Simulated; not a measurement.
**C2Cl2F6Ge: one molecule under many settings**

Aim: run C2Cl2F6Ge under a spread of inputs, and see what each costs and gives.

Computed with an electronic-structure code, Gaussian basis. Level: the settings change from run to run.

## 1. The molecule

The structure was relaxed beforehand with PBE0-D4 in a triple-zeta def2 set.

11 atoms, charge 0, spin multiplicity 1.

Atoms are counted from 1 here; the program's logs count them from 0.

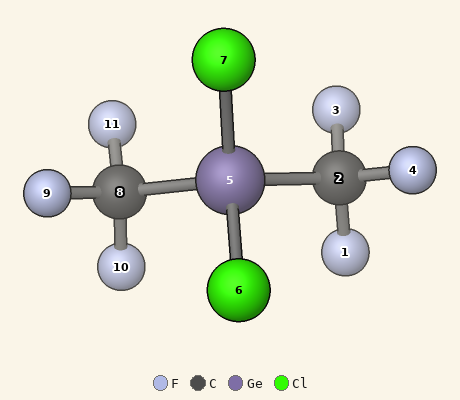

The geometry (fluorine light blue, carbon dark grey, germanium purple, chlorine green); atoms are numbered from 1 in the order of the file.

## 2. revPBE/def2-mTZVPP

Set apart from the defaults: charge -1, multiplicity 2, D4 dispersion, high accuracy.

The input, in.yaml:

```yaml
crystal:
  periodic: [false, false, false]
  atoms:
    - {symbol: F, position_ang: [2.151044, -0.396739, 0.800360]}
    - {symbol: C, position_ang: [1.673752, 0.172426, -0.309322]}
    - {symbol: F, position_ang: [1.792856, -0.706555, -1.307439]}
    - {symbol: F, position_ang: [2.434614, 1.228042, -0.593783]}
    - {symbol: Ge, position_ang: [-0.253241, 0.704062, -0.059632]}
    - {symbol: Cl, position_ang: [-0.372074, 2.078990, 1.547006]}
    - {symbol: Cl, position_ang: [-0.953753, 1.571343, -1.860401]}
    - {symbol: C, position_ang: [-1.402532, -0.892486, 0.374469]}
    - {symbol: F, position_ang: [-2.677163, -0.541960, 0.537392]}
    - {symbol: F, position_ang: [-0.985857, -1.478740, 1.499509]}
    - {symbol: F, position_ang: [-1.342247, -1.795282, -0.607560]}
basis:
  gaussian: {orbitals: def2-mTZVPP}
total_charge: -1
magnetization: {spin_polarized: true, initial_magnetization: 1}
hamiltonian: {xc: {name: revPBE}, dispersion: d4}
accuracy: high
output: {forces: true}
```

Launch:

```console
dft run in.yaml --threads 4 --pin off --events-out ev --progress --plain --max-ram 46080MiB --backend cuda --devices 0, --max-vram 37GiB
```

What it wrote, shortened:

```text
Functional definition: revPBE
  name "revPBE"
  cite "Zhang & Yang, Phys. Rev. Lett. 80, 890 (1998) doi:10.1103/PhysRevLett.80.890"
  cite "Perdew, Burke & Ernzerhof, Phys. Rev. Lett. 77, 3865 (1996) doi:10.1103/PhysRevLett.77.3865"
[...]
5331 factors; integrals over basis functions are off by at most 6.3e-8 eV
[...]
mean field -99933.47912546 eV, -3672.4876205154 hartree, gradient 7.3e-8 eV, S^2 0.751289; 2 other end points of the search recorded, 0 dependent functions left out
[...]
reference -99933.47912990 eV, -3672.4876206788 hartree; 67, 66 occupied and 205, 206 virtual orbitals, 5331 factors
Total energy: -99934.60514335 eV, -3672.5290009097 hartree
Atom 0 at     2.151044    -0.396739     0.800360 Å, force     1.395617    -0.921458     1.731887 eV/Å
Atom 1 at     1.673752     0.172426    -0.309322 Å, force    -1.898942    -0.294350     0.367293 eV/Å
Atom 2 at     1.792856    -0.706555    -1.307439 Å, force     0.800790    -1.433857    -1.758144 eV/Å
Atom 3 at     2.434614     1.228042    -0.593783 Å, force     1.174451     1.255680    -0.384369 eV/Å
Atom 4 at    -0.253241     0.704062    -0.059632 Å, force     0.198078    -0.541749     0.046906 eV/Å
Atom 5 at    -0.372074     2.078990     1.547006 Å, force     0.006922     2.592376     4.068142 eV/Å
Atom 6 at    -0.953753     1.571343    -1.860401 Å, force    -1.439849     1.328995    -4.407275 eV/Å
Atom 7 at    -1.402532    -0.892486     0.374469 Å, force     1.663741     0.939356    -0.423458 eV/Å
Atom 8 at    -2.677163    -0.541960     0.537392 Å, force    -1.726090     0.251851     0.254259 eV/Å
Atom 9 at    -0.985857    -1.478740     1.499509 Å, force     0.208128    -1.325135     1.997468 eV/Å
Atom 10 at    -1.342247    -1.795282    -0.607560 Å, force    -0.382844    -1.851709    -1.492708 eV/Å
Dipole moment:     0.215860    -0.590906     0.050998 e Å
```

Wall time 9.5 s (1 × H100 (card shared with other runs) with 4 threads of AMD EPYC 7R13, shared host); peak host memory 1.5 GiB.

Largest force 4.824 eV/Å, ⟨S²⟩ 0.751.

## 3. B2GP-PLYP/def2-TZVP

Set apart from the defaults: charge +1, multiplicity 2.

in.yaml: that of step 2 with these lines changed.

```diff
@@ -15,7 +15,6 @@
 basis:
-  gaussian: {orbitals: def2-mTZVPP}
-total_charge: -1
+  gaussian: {orbitals: def2-TZVP}
+total_charge: 1
 magnetization: {spin_polarized: true, initial_magnetization: 1}
-hamiltonian: {xc: {name: revPBE}, dispersion: d4}
-accuracy: high
+hamiltonian: {xc: {name: B2GP-PLYP}}
 output: {forces: true}
```

Same command.

What it wrote, shortened:

```text
Functional definition: B2GP-PLYP
  name "B2GP-PLYP"
  cite "Karton, Tarnopolsky, Lamère, Schatz & Martin, J. Phys. Chem. A 112, 12868 (2008) doi:10.1021/jp801805p"
  cite "Becke, Phys. Rev. A 38, 3098 (1988) doi:10.1103/PhysRevA.38.3098"
  cite "Lee, Yang & Parr, Phys. Rev. B 37, 785 (1988) doi:10.1103/PhysRevB.37.785"
[...]
2433 factors; integrals over basis functions are off by at most 9.3e-4 eV
[...]
mean field -99874.90186044 eV, -3670.3349457313 hartree, gradient 8.6e-6 eV, S^2 0.778736; 6 other end points of the search recorded, 0 dependent functions left out
27 core orbitals not correlated: weight in the atoms' cores, before any rotation towards them, 1.000 or more for the frozen orbitals, at most 0.000 for the correlated occupied ones
reference -99874.90199485 eV, -3670.3349506706 hartree; 39, 38 occupied and 304, 305 virtual orbitals, 2433 factors
[...]
Atom 1 at     1.673752     0.172426    -0.309322 Å, force     3.835300    -1.401937    -0.444831 eV/Å
Atom 2 at     1.792856    -0.706555    -1.307439 Å, force    -0.815072     0.608360     0.515573 eV/Å
Atom 3 at     2.434614     1.228042    -0.593783 Å, force    -1.183087    -0.217323     0.232812 eV/Å
Atom 4 at    -0.253241     0.704062    -0.059632 Å, force    -0.802507     2.195911    -0.190306 eV/Å
Atom 5 at    -0.372074     2.078990     1.547006 Å, force     0.078852    -0.401814    -0.270335 eV/Å
Atom 6 at    -0.953753     1.571343    -1.860401 Å, force     0.181774    -0.311620     0.331582 eV/Å
Atom 7 at    -1.402532    -0.892486     0.374469 Å, force    -2.063636    -3.443760     0.865998 eV/Å
Atom 8 at    -2.677163    -0.541960     0.537392 Å, force     1.057268     0.559245    -0.262649 eV/Å
Atom 9 at    -0.985857    -1.478740     1.499509 Å, force     0.263180     0.900923    -0.645647 eV/Å
Atom 10 at    -1.342247    -1.795282    -0.607560 Å, force     0.412985     1.034224     0.240361 eV/Å
Dipole moment:    -0.113682     0.311057    -0.026975 e Å
```

Run time: 11 s. Hardware: 1 × H100 (card shared with other runs) with 4 threads of AMD EPYC 7R13, shared host; peak host memory 3.2 GiB.

Largest force 4.108 eV/Å, ⟨S²⟩ 0.779.

## 4. revPBE/def2-SVPD

This run has D3(BJ) with three-body dispersion, the search for lower states set to light.

in.yaml: that of step 3 with these lines changed.

```diff
@@ -15,6 +15,5 @@
 basis:
-  gaussian: {orbitals: def2-TZVP}
-total_charge: 1
-magnetization: {spin_polarized: true, initial_magnetization: 1}
-hamiltonian: {xc: {name: B2GP-PLYP}}
+  gaussian: {orbitals: def2-SVPD}
+hamiltonian: {xc: {name: revPBE}, dispersion: d3bjatm}
+scf: {lower_state_search: light}
 output: {forces: true}
```

Launch:

```console
dft run in.yaml --threads 4 --pin off --events-out ev --progress --plain --max-ram 46080MiB --backend cpu
```

What it wrote, shortened:

```text
Functional definition: revPBE
  name "revPBE"
  cite "Zhang & Yang, Phys. Rev. Lett. 80, 890 (1998) doi:10.1103/PhysRevLett.80.890"
  cite "Perdew, Burke & Ernzerhof, Phys. Rev. Lett. 77, 3865 (1996) doi:10.1103/PhysRevLett.77.3865"
[...]
2409 factors; their error is unknown
[...]
mean field -99898.60039474 eV, -3671.2058508033 hartree, gradient 7.7e-5 eV, S^2 0.000000; 0 other end points of the search recorded, 0 dependent functions left out
[...]
reference -99898.60047214 eV, -3671.2058536478 hartree; 66, 66 occupied and 204, 204 virtual orbitals, 2409 factors
Total energy: -99899.35653043 eV, -3671.2336382775 hartree
Atom 0 at     2.151044    -0.396739     0.800360 Å, force     0.341480    -0.499436     1.029333 eV/Å
Atom 1 at     1.673752     0.172426    -0.309322 Å, force    -0.519461     0.194676     0.060050 eV/Å
Atom 2 at     1.792856    -0.706555    -1.307439 Å, force     0.012962    -0.783266    -0.901028 eV/Å
Atom 3 at     2.434614     1.228042    -0.593783 Å, force     0.618459     0.989148    -0.250636 eV/Å
Atom 4 at    -0.253241     0.704062    -0.059632 Å, force     0.165997    -0.454199     0.039345 eV/Å
Atom 5 at    -0.372074     2.078990     1.547006 Å, force    -0.050879     0.554467     0.634808 eV/Å
Atom 6 at    -0.953753     1.571343    -1.860401 Å, force    -0.281223     0.354016    -0.714171 eV/Å
Atom 7 at    -1.402532    -0.892486     0.374469 Å, force     0.277061     0.470645    -0.117004 eV/Å
Atom 8 at    -2.677163    -0.541960     0.537392 Å, force    -1.122108     0.387006     0.131732 eV/Å
Atom 9 at    -0.985857    -1.478740     1.499509 Å, force     0.442048    -0.461680     1.009574 eV/Å
Atom 10 at    -1.342247    -1.795282    -0.607560 Å, force     0.115665    -0.751375    -0.922002 eV/Å
Dipole moment:    -0.013700     0.037389    -0.003322 e Å
```

Run time: 4.6 s. Hardware: 4 threads of AMD EPYC 7R13, shared host; peak memory 0.66 GiB.

Largest force 1.195 eV/Å, dipole 0.19 D.

## 5. B2PLYP/6-31G*

Options: charge +1, multiplicity 2, the search for lower states set to full.

in.yaml: that of step 4 with these lines changed.

```diff
@@ -15,5 +15,7 @@
 basis:
-  gaussian: {orbitals: def2-SVPD}
-hamiltonian: {xc: {name: revPBE}, dispersion: d3bjatm}
-scf: {lower_state_search: light}
+  gaussian: {orbitals: "6-31G*"}
+total_charge: 1
+magnetization: {spin_polarized: true, initial_magnetization: 1}
+hamiltonian: {xc: {name: B2PLYP}}
+scf: {lower_state_search: full}
 output: {forces: true}
```

Launched as before.

What it wrote, shortened:

```text
Functional definition: B2PLYP
  name "B2PLYP"
  cite "Grimme, J. Chem. Phys. 124, 034108 (2006) doi:10.1063/1.2148954"
  cite "Becke, Phys. Rev. A 38, 3098 (1988) doi:10.1103/PhysRevA.38.3098"
  cite "Lee, Yang & Parr, Phys. Rev. B 37, 785 (1988) doi:10.1103/PhysRevB.37.785"
[...]
1684 factors; integrals over basis functions are off by at most 1.0e-3 eV
[...]
mean field -99872.27621044 eV, -3670.2384548736 hartree, gradient 9.2e-6 eV, S^2 0.768974; 6 other end points of the search recorded, 0 dependent functions left out
27 core orbitals not correlated: weight in the atoms' cores, before any rotation towards them, 1.000 or more for the frozen orbitals, at most 0.000 for the correlated occupied ones
reference -99872.27635908 eV, -3670.2384603360 hartree; 39, 38 occupied and 127, 128 virtual orbitals, 1684 factors
second order -60.52475200 eV of doubles, -0.00000000 eV of singles
[...]
Atom 1 at     1.673752     0.172426    -0.309322 Å, force     3.483425    -1.300750    -0.399879 eV/Å
Atom 2 at     1.792856    -0.706555    -1.307439 Å, force    -0.845133     0.271705     0.122949 eV/Å
Atom 3 at     2.434614     1.228042    -0.593783 Å, force    -0.938826     0.244409     0.123445 eV/Å
Atom 4 at    -0.253241     0.704062    -0.059632 Å, force    -0.629487     1.722983    -0.149178 eV/Å
Atom 5 at    -0.372074     2.078990     1.547006 Å, force     0.050024    -0.141854     0.004896 eV/Å
Atom 6 at    -0.953753     1.571343    -1.860401 Å, force     0.052562    -0.139252     0.018835 eV/Å
Atom 7 at    -1.402532    -0.892486     0.374469 Å, force    -1.856577    -3.149179     0.786717 eV/Å
Atom 8 at    -2.677163    -0.541960     0.537392 Å, force     0.568369     0.767015    -0.211176 eV/Å
Atom 9 at    -0.985857    -1.478740     1.499509 Å, force     0.480178     0.726521    -0.208855 eV/Å
Atom 10 at    -1.342247    -1.795282    -0.607560 Å, force     0.486184     0.732049    -0.173839 eV/Å
Dipole moment:    -0.070072     0.191636    -0.016686 e Å
```

It took 45 s on 4 threads of AMD EPYC 7R13, shared host; peak memory 1.4 GiB.

Largest force 3.740 eV/Å, ⟨S²⟩ 0.769.

## 6. LC-wPBE/STO-3G

Options: multiplicity 3.

in.yaml: that of step 5 with these lines changed.

```diff
@@ -15,7 +15,5 @@
 basis:
-  gaussian: {orbitals: "6-31G*"}
-total_charge: 1
-magnetization: {spin_polarized: true, initial_magnetization: 1}
-hamiltonian: {xc: {name: B2PLYP}}
-scf: {lower_state_search: full}
+  gaussian: {orbitals: STO-3G}
+magnetization: {spin_polarized: true, initial_magnetization: 2}
+hamiltonian: {xc: {name: LC-wPBE}}
 output: {forces: true}
```

Launched as before.

What it wrote, shortened:

```text
Functional definition: LC-wPBE
  name "LC-wPBE"
  cite "Vydrov & Scuseria, J. Chem. Phys. 125, 234109 (2006) doi:10.1063/1.2409292"
  cite "Heyd & Scuseria, J. Chem. Phys. 120, 7274 (2004) doi:10.1063/1.1668634"
  cite "Ernzerhof & Perdew, J. Chem. Phys. 109, 3313 (1998) doi:10.1063/1.476928"
  cite "Perdew, Burke & Ernzerhof, Phys. Rev. Lett. 77, 3865 (1996) doi:10.1103/PhysRevLett.77.3865"
  parent pbe
[...]
981 factors; integrals over basis functions are off by at most 3.5e-5 eV
346 factors; integrals over basis functions are off by at most 8.3e-7 eV
[...]
mean field -98721.06290173 eV, -3627.9321460989 hartree, gradient 1.1e-5 eV, S^2 2.017589; 6 other end points of the search recorded, 0 dependent functions left out
[...]
reference -98721.06290174 eV, -3627.9321460990 hartree; 67, 65 occupied and 9, 11 virtual orbitals, 981 factors
[...]
Atom 1 at     1.673752     0.172426    -0.309322 Å, force    -0.362657    -1.362977     0.265059 eV/Å
Atom 2 at     1.792856    -0.706555    -1.307439 Å, force     0.048999    -2.235597    -2.789577 eV/Å
Atom 3 at     2.434614     1.228042    -0.593783 Å, force     1.169659     3.116806    -0.657208 eV/Å
Atom 4 at    -0.253241     0.704062    -0.059632 Å, force    -0.558412     1.527983    -0.133221 eV/Å
Atom 5 at    -0.372074     2.078990     1.547006 Å, force     0.084148     2.004419     3.500861 eV/Å
Atom 6 at    -0.953753     1.571343    -1.860401 Å, force    -1.153101     0.921882    -3.752161 eV/Å
Atom 7 at    -1.402532    -0.892486     0.374469 Å, force     1.166026    -0.833323    -0.075715 eV/Å
Atom 8 at    -2.677163    -0.541960     0.537392 Å, force    -2.930081     1.697549     0.240948 eV/Å
Atom 9 at    -0.985857    -1.478740     1.499509 Å, force     1.240723    -1.290295     3.095397 eV/Å
Atom 10 at    -1.342247    -1.795282    -0.607560 Å, force     0.238453    -2.181357    -2.824364 eV/Å
Dipole moment:     0.336986    -0.922315     0.079734 e Å
```

Wall time 4.8 s (4 threads of AMD EPYC 7R13, shared host); peak memory 0.37 GiB.

Largest force 4.035 eV/Å, dipole 4.73 D, ⟨S²⟩ 2.018.

[end of part 1 of 2]
